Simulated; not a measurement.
# B on the Zn site in ZnS: how the atoms around it move

B on the Zn site in ZnS, a crystal with space group F4̄3m: charge state +1, in a supercell of 54 atoms. The atoms were relaxed with r²SCAN.

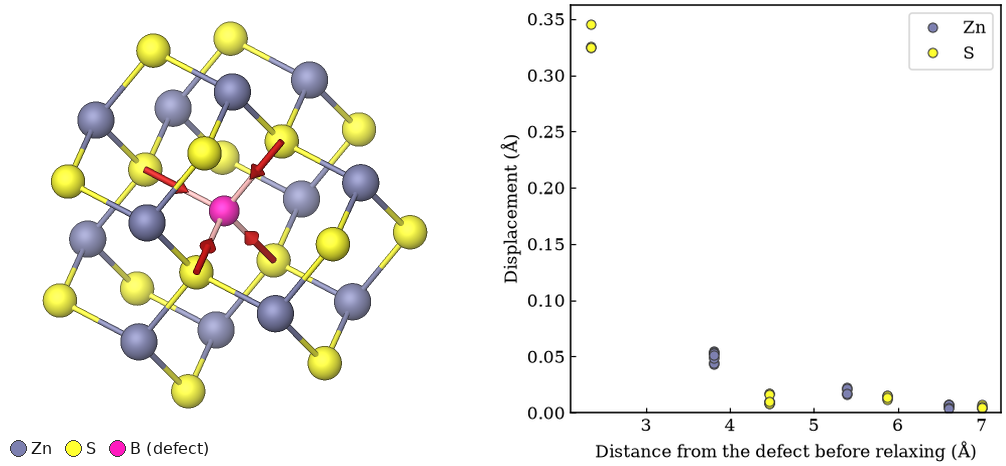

Left: the surroundings of the defect before relaxing, with arrows 4 times as long as the displacements. Right: how far each other atom moves.

The nearest neighbours of the B atom are four S. Their distance from it shrinks from 2.33 to 2.00 Å on average. The largest displacement of another atom is 0.35 Å; beyond 5.7 Å, half the shortest distance between a defect and its periodic image, no atom moves by more than 0.02 Å.

Cost of the run (relaxation of atoms, r2SCAN, Zn26BS27, 54 atoms, charge +1, k-mesh 1×1×1, cutoff 500 eV): 3.3 min of wall time on 4 threads of Intel Xeon Platinum 8259CL at 2.50GHz (Skylake/Cascade Lake), shared host.
